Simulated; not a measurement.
# Charge states of V_F in RbAsF₆

An F vacancy (V_F) in RbAsF₆ (R3̄), in a supercell of 64 atoms. The total energies were computed with PBEsol. Formation energies are given with chemical potentials of the pure elements. For F this is the F-rich limit, where the defect costs the most; other conditions shift all charge states alike. The solid line is the lowest formation energy, dotted lines continue each charge state, and the slope is the charge.

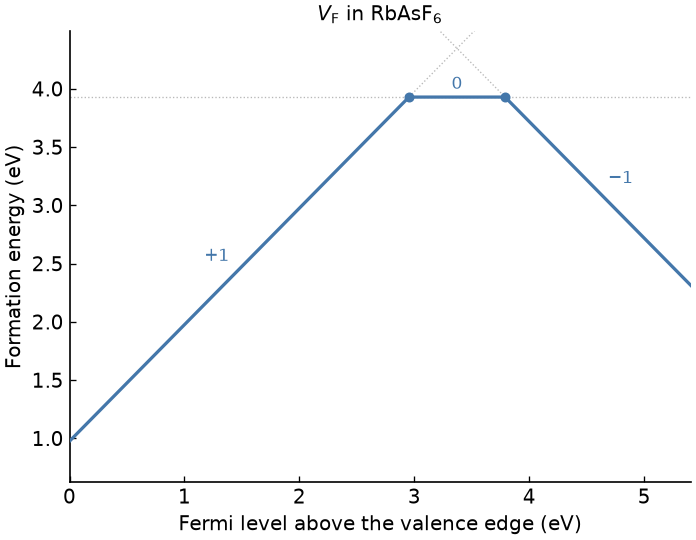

**Which charge state is the lowest with the Fermi level 4.3 eV above the valence edge, and what does the defect cost there?** −1, at 3.42 eV.

**Where is the level ε(0/−1)?** 3.79 eV above the valence edge, which is 1.62 eV below the conduction edge.

**Does it act as a donor or an acceptor when the Fermi level is in the middle of the gap?** As a donor: it is positively charged.

Charge states from +1 to −1 were run. The corrections for finite cell size reach 0.44 eV. The gap of 5.41 eV is that of PBEsol, which is as a rule too small; with a hybrid functional levels can move by an eV or more too. The host's structure is taken as given; whether RbAsF₆ has it at room conditions isn't tested.

Measured cost of this study's runs, whether or not they are used above, all on 4 threads of Arm Neoverse V2, shared host:

| run | level | formula | atoms | charge | k-mesh | cutoff | runs | wall time |
| --- | --- | --- | --- | --- | --- | --- | --- | --- |
| relaxation of atoms | PBEsol | Rb8As8F47 | 63 | -1 | 1×1×1 | 420 eV | 1 | 1.9 min |
| relaxation of atoms | PBEsol, spin-polarised | Rb8As8F47 | 63 | 0 | 1×1×1 | 420 eV | 1 | 3.4 min |
| relaxation of atoms | PBEsol | Rb8As8F47 | 63 | +1 | 1×1×1 | 420 eV | 1 | 5.8 min |
| relaxation of atoms and bands | PBEsol | RbAsF6 | 8 | 0 | 2×2×2 | 420 eV | 1 | 3.8 s |
| SCF, from a saved state | PBEsol | Rb8As8F47 | 63 | -1 | 2×2×2 | 420 eV | 1 | 85 s |
| SCF, from a saved state | PBEsol, spin-polarised | Rb8As8F47 | 63 | 0 | 2×2×2 | 420 eV | 2 | 3.8 min each |
| SCF and fields at the nuclei, from a saved state | PBEsol, spin-polarised | Rb8As8F47 | 63 | 0 | 2×2×2 | 420 eV | 1 | 3.1 min |
| SCF, from a saved state | PBEsol | Rb8As8F47 | 63 | +1 | 2×2×2 | 420 eV | 1 | 71 s |
| SCF and bands | PBEsol | RbAsF6 | 8 | 0 | 4×4×4 | 420 eV | 1 | 4 s |
| place-levels (post-processing) | PBEsol | Rb8As8F47 | 63 | 0 | – | – | 1 | 0.27 s |

Each time is that of one step. Some steps read the files of earlier runs, which need not all be listed here.
